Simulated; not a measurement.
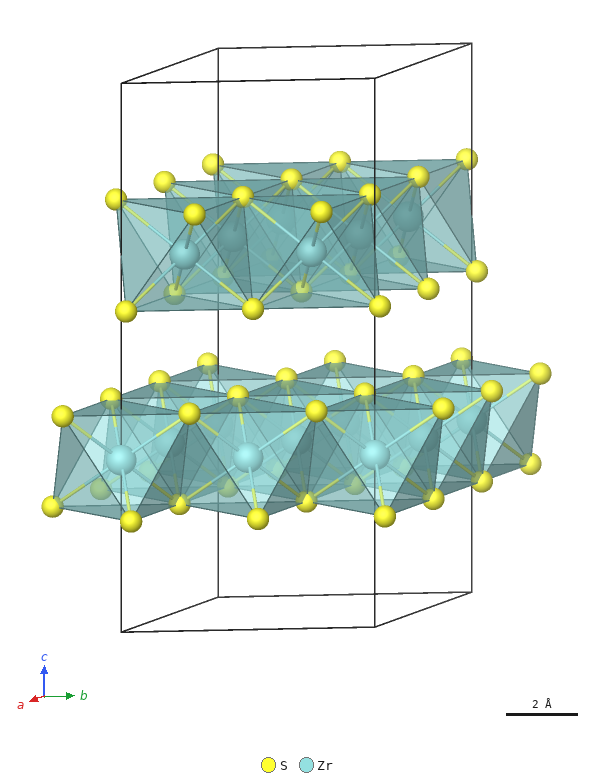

*The structure as given in the input (polyhedral view of the 2 × 2 repeat of the cell, with the vacuum cut short, seen slightly off an axis; polyhedra are completed across the faces of the cell). An atom can appear more than once, as a periodic image.*

**Single-point calculation of ZrS2**

The run: single-point calculation of ZrS2 (slab, 6 atoms in the cell). Method and program: DFT, PBE, dispersion d3bj, plane waves, PAW, PAW set soft_1, no spin polarisation.

The structure derives from an entry of the Crystallography Open Database.

## Input
```yaml
crystal:
  lattice:
    - [3.6488385572, 0.0, 0.0]
    - [-1.8244192786, 3.1599868848, 0.0]
    - [0.0, 0.0, 23.3343004398]
  atoms:
    - { symbol: S, position: [0.6666666667, 0.3333333334, 0.1928491498] }
    - { symbol: Zr, position: [0.0, 0.0, 0.255345698] }
    - { symbol: S, position: [0.3333333333, 0.6666666667, 0.317663589] }
    - { symbol: S, position: [0.3333333333, 1.1666666667, 0.4454859567] }
    - { symbol: Zr, position: [1.0, 1.5, 0.5078031066] }
    - { symbol: S, position: [0.6666666667, 0.8333333334, 0.5703010604] }
basis:
  ecutrho_ratio: 4
kpoints:
  mp_grid: { grid: [9, 9, 1] }
hamiltonian:
  xc: pbe
  pseudopotentials: { kind: paw, paw: { folder: soft_1 } }
  dispersion: d3bj
scf:
  occupations: { method: gaussian, width: 0.05 }
  lower_state_search: light
output:
  forces: true
  eigenvalues: true
efield:
  axis: 3
  dipole_correction: true
  ramp_width: 0.04
```

Launch command:
```bash
dft run input.yaml --threads 1 --pin off --max-ram 3072MiB --backend cpu --events-out ev --progress --plain --runs-dir out
```

## The program's output
```
Engine: dft, aarch64-unknown-linux-gnu
Pseudopotentials: kind: paw
Pseudopotential: S, paw, valence charge 6, recommended cutoff 420 eV (normal), [file]
Pseudopotential: Zr, paw, valence charge 12, recommended cutoff 420 eV (normal), [file]
Functional definition: PBE
  parameter kappa = 0.804
  parameter beta = 0.06672455060314922
  exchange = pbe_x(kappa = kappa, mu = beta*pi^2/3)
  correlation = pbe_c(beta = beta)
Crystal: 6 atoms, lattice volume = 269.051 Å³
Basis set: ecut = 420 eV, 5189 PW (Γ), exchange–correlation on 50×50×320 points (8 copies of the dense FFT grid, shifted against one another)
Bands: 30, of which v1, the nominal top of the filled ones, is band 24 counted from 1 (23 counted from 0)
Symmetry: 2 space group operations
k-points: 25 of 81 (time reversal used)
Non-local potential: S, projectors of the file, l = 0: 2, l = 1: 2, l = 2: 1
Non-local potential: Zr, projectors of the file, l = 0: 3, l = 1: 2, l = 2: 2, l = 3: 1
PAW form: soft (Blöchl's): semilocal exchange-correlation on the pseudo side does not see the compensation charge
PAW one-centre angular grid: S, 110 points (default); XC on 64 Gauss nodes
PAW one-centre angular grid: Zr, 590 points (default); XC on 64 Gauss nodes
Initial density: superposition of atomic densities (neutral atoms: chi_scale 0, normalization atom)
Initial wavefunctions: pseudopotential atomic-orbital guess
Functional: x = pbe(κ = 0.804, μ = 0.2195149727645171), c = pbe(β = 0.06672455060314922)
SCF iter   1: F=—  HF=-11988.671908 eV  |F-HF|=—  |Δ(HF+E_count)|=         —  Δρ=3.62e-2  dr2=5.60e0  ethr=3.10e-3  p=0.000 e·Å  D=7.94e-9 V/Å  ΔV_dip=-0.00 eV  dr2_dipole=6.37e-10  V_vac-E_F(+/−)=7.15/7.15 eV  ⟨swp⟩=8.5  Hψ=4138  notcnv=0
efield: sawtooth ramp at fractional position 0.8616 (placed from the atoms, in the widest stretch of the axis that holds none; the zero of the levels goes with the place), width 0.0400; the density the first Hamiltonian is built on has a dipole p = 0.000 e·Å; the dipole correction subtracts the counter field D = 7.94e-9 V/Å, which shifts the + side's vacuum level by -0.00 eV against the − side's; the planar-averaged density in the ramp window peaks in size at 3.6e-8 e/Å³
preconditioner: auto → Resta (q_TF=auto, 2.047 Å⁻¹)  ε∞=3.6  [insulator: Δε(μ)=1.920 eV  Ē_g=8.014 eV  σ=0.050 eV  W_gap=1.00  n_scr=32 (ndim 8)  ℏωp=12.8 eV  f_vac=0.474  D(μ)=0.00/eV (n_scr^D=0)  ε∞_Penn≈3.6  vacuum switching on, ρ_ref=4.7e-3 e/Å³]
SCF iter   2: F=—  HF=-11987.146448 eV  |F-HF|=—  |Δ(HF+E_count)|=    1.53e0  Δρ=1.39e-2  dr2=7.32e-1  ethr=3.10e-3  p=-0.000 e·Å  D=-5.63e-6 V/Å  ΔV_dip=0.00 eV  dr2_dipole=1.10e-8  V_vac-E_F(+/−)=6.71/6.71 eV  ⟨swp⟩=3.6  Hψ=1786  notcnv=0  defer=50
SCF iter   3: F=—  HF=-11987.045687 eV  |F-HF|=—  |Δ(HF+E_count)|=   1.01e-1  Δρ=6.85e-3  dr2=1.14e-1  ethr=1.52e-3  p=0.000 e·Å  D=6.38e-6 V/Å  ΔV_dip=-0.00 eV  dr2_dipole=1.43e-8  V_vac-E_F(+/−)=6.25/6.25 eV  ⟨swp⟩=2.0  Hψ=1092  notcnv=0  defer=50
SCF iter   4: F=—  HF=-11987.045077 eV  |F-HF|=—  |Δ(HF+E_count)|=   6.11e-4  Δρ=2.05e-3  dr2=1.31e-2  ethr=2.38e-4  p=-0.000 e·Å  D=-2.57e-5 V/Å  ΔV_dip=0.00 eV  dr2_dipole=2.97e-8  V_vac-E_F(+/−)=6.04/6.04 eV  ⟨swp⟩=2.0  Hψ=1161  notcnv=0  defer=50
SCF iter   5: F=—  HF=-11987.047823 eV  |F-HF|=—  |Δ(HF+E_count)|=   2.75e-3  Δρ=5.93e-4  dr2=5.45e-3  ethr=2.73e-5  p=0.000 e·Å  D=3.34e-5 V/Å  ΔV_dip=-0.00 eV  dr2_dipole=1.80e-7  V_vac-E_F(+/−)=5.87/5.87 eV  ⟨swp⟩=2.0  Hψ=1013  notcnv=0  defer=50
SCF iter   6: F=—  HF=-11987.047385 eV  |F-HF|=—  |Δ(HF+E_count)|=   4.38e-4  Δρ=2.87e-4  dr2=4.62e-4  ethr=1.14e-5  p=-0.000 e·Å  D=-1.80e-5 V/Å  ΔV_dip=0.00 eV  dr2_dipole=1.20e-8  V_vac-E_F(+/−)=5.89/5.89 eV  ⟨swp⟩=2.1  Hψ=947  notcnv=0  defer=50
SCF iter   7: F=—  HF=-11987.047484 eV  |F-HF|=—  |Δ(HF+E_count)|=   9.88e-5  Δρ=8.18e-5  dr2=4.58e-5  ethr=9.62e-7  p=0.000 e·Å  D=3.06e-6 V/Å  ΔV_dip=-0.00 eV  dr2_dipole=1.05e-8  V_vac-E_F(+/−)=5.85/5.85 eV  ⟨swp⟩=2.1  Hψ=1079  notcnv=0  defer=50
SCF iter   8: F=—  HF=-11987.047556 eV  |F-HF|=—  |Δ(HF+E_count)|=   7.16e-5  Δρ=2.47e-5  dr2=5.01e-6  ethr=9.53e-8  p=-0.000 e·Å  D=-2.77e-5 V/Å  ΔV_dip=0.00 eV  dr2_dipole=4.08e-8  V_vac-E_F(+/−)=5.85/5.85 eV  ⟨swp⟩=2.0  Hψ=1012  notcnv=0  defer=50
SCF iter   9: F=—  HF=-11987.047555 eV  |F-HF|=—  |Δ(HF+E_count)|=   4.39e-7  Δρ=7.62e-6  dr2=8.50e-7  ethr=1.04e-8  p=0.000 e·Å  D=5.43e-5 V/Å  ΔV_dip=-0.00 eV  dr2_dipole=3.93e-7  V_vac-E_F(+/−)=5.85/5.85 eV  ⟨swp⟩=2.0  Hψ=1012  notcnv=0  defer=50
SCF iter  10: F=-11987.047555 eV  HF=-11987.047555 eV  |F-HF|=1.77e-8  |Δ(HF+E_count)|=   1.26e-7  Δρ=2.27e-6  dr2=3.22e-8  ethr=2.08e-10  p=-0.000 e·Å  D=-1.24e-5 V/Å  ΔV_dip=0.00 eV  dr2_dipole=3.14e-9  V_vac-E_F(+/−)=5.85/5.85 eV  ⟨swp⟩=13.8  Hψ=4437  notcnv=0
SCF 1 converged in 10 iterations: F = -11987.047555 eV  dr2 = 3.22e-8
  greatest PAW one-centre occupation: 0.997 electrons in one spin orbital (limit 2), on the Zr atom at site 1 (counted from 0), in its partial waves of l = 0
```

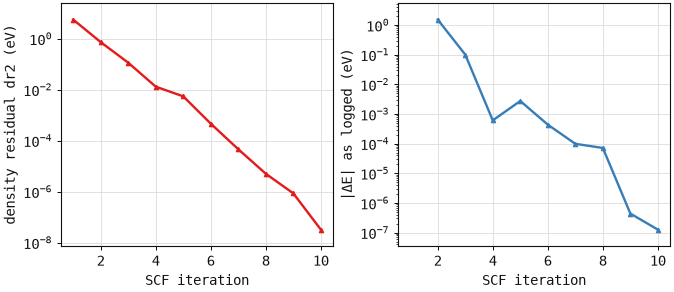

*Convergence of the self-consistent field: density residual dr2 and size of the energy change against the SCF iteration.*

The residual falls at every step.

```
SCF converged after 10 iterations
Free energy (F): -11987.047555 eV
Harris-Foulkes:  -11987.047555 eV  (|F-HF|=1.77e-8)
Internal energy: -11987.047555 eV  (E = F + TS)
E sigma→0 (E₀):  -11987.047555 eV
Fermi energy:    0.914935 eV
Dipole field:    D = 0.000053 V/Å  (p = 0.000078 e·Å, saw-weighted, corrected)
Work function:   Φ+ = 5.8456 eV   Φ− = 5.8468 eV
Levels:          The Fermi level and band energies are counted from a zero that moves with the ramp; work functions are not
--- Per-component energies (eV) ---
  E_band       = -646.887916
  E_kinetic    = 1054.239846
  E_local      = -22267.717315  (includes V_loc(G=0)·N_el)
  E_nonlocal   = 283.220332
  E_hartree    = 10603.748400
  E_xc         = -666.685178
  E_vxc        = -698.288311  (∫ρ·V_xc dr)
  E_paw        = -8360.761784  (= ΣΔE_a)
  E_vpaw       = -225.852143  (= ΣTr[D̂ρ^β])
  E_aug_tail   = -0.000048  (compensation charges beyond the density's cutoff)
  E_efield     = 0.000000  (sawtooth field / dipole correction)
  E_vefield    = 0.000000  (∫n·V_field dr)
  E_ewald      = 7368.678909
  E_disp       = -1.770718  (pairwise vdW)
  E_smearing   = -0.000000  (= −TS)
  E_closure    = -0.000000  (closes the sum)
  Σ components = -11987.047555   (vs F -11987.047555, Δ=0.00e0)
--- Forces (eV/Å), atoms counted from 1 ---
  atom   1  S      0.00352052     0.00203257    -0.00037518
  atom   2  Zr    -0.00959881    -0.00554187     0.00037548
  atom   3  S      0.00607738     0.00350877    -0.00006355
  atom   4  S      0.00607763     0.00350892    -0.00009818
  atom   5  Zr    -0.00959898    -0.00554198     0.00010801
  atom   6  S      0.00352101     0.00203286     0.00000727
  max |Σ_I F_I| component: 4.62e-5 eV/Å
--- Band table (eV; the first three rows and the last of 25) ---
  k-point 0: bands = ["-48.5028", "-48.5027", "-26.5700", "-26.5697", "-26.4114", "-26.4113", "-26.4111", "-26.4110", "-12.2056", "-12.0543", "-11.0606", "-10.8569", "-3.7721", "-3.1745", "-2.3167", "-2.2982", "-2.2819", "-2.2656", "-0.9354", "-0.0091", "0.2470", "0.3018", "0.3509", "0.3999", "2.0145", "2.0205", "2.0266", "2.0333", "2.8707", "3.0581"]
  k-point 1: bands = ["-48.5004", "-48.5003", "-26.5628", "-26.5625", "-26.4443", "-26.4442", "-26.4184", "-26.4183", "-12.0783", "-11.9287", "-11.0695", "-10.8830", "-3.6203", "-3.0545", "-2.5842", "-2.4549", "-2.2169", "-2.2164", "-0.5892", "-0.5136", "-0.3618", "-0.0053", "0.0063", "0.1494", "2.0932", "2.0954", "2.4288", "2.4291", "3.0298", "3.2590"]
  k-point 2: bands = ["-48.4944", "-48.4943", "-26.5460", "-26.5457", "-26.5256", "-26.5255", "-26.4363", "-26.4362", "-11.7471", "-11.6063", "-11.0826", "-10.9419", "-3.3257", "-2.9373", "-2.8075", "-2.5232", "-2.0721", "-2.0719", "-1.7054", "-1.6743", "-0.4596", "-0.4573", "-0.1659", "0.0339", "1.8814", "1.9238", "3.0713", "3.0714", "3.3997", "3.6112"]
  k-point 24: bands = ["-48.4818", "-48.4817", "-26.6759", "-26.6758", "-26.5059", "-26.5057", "-26.4921", "-26.4920", "-11.2951", "-11.1631", "-10.8125", "-10.6974", "-3.8959", "-3.7293", "-2.7124", "-2.5930", "-2.3199", "-1.9152", "-1.8851", "-1.5929", "-1.1848", "-1.0434", "-0.9953", "-0.6273", "1.7823", "1.9028", "3.7034", "3.7632", "3.9491", "3.9656"]
```

## Summary

- outcome: converged
- electrons treated: 48
- free energy: −11987.0476 eV
- Fermi energy: 0.915 eV
- gap on the k-point mesh: 1.03 eV
- largest force (length of the vector): 0.011 eV/Å
- hardware: 1 thread of Arm Neoverse V1, 24 GiB of memory available, shared host
- wall time: 24 s
- peak memory: 0.47 GiB

## Notes

Settings chosen away from the usual ones: scf.lower_state_search set to light; basis.ecutrho_ratio set to 4; basis.ecutwfc removed.
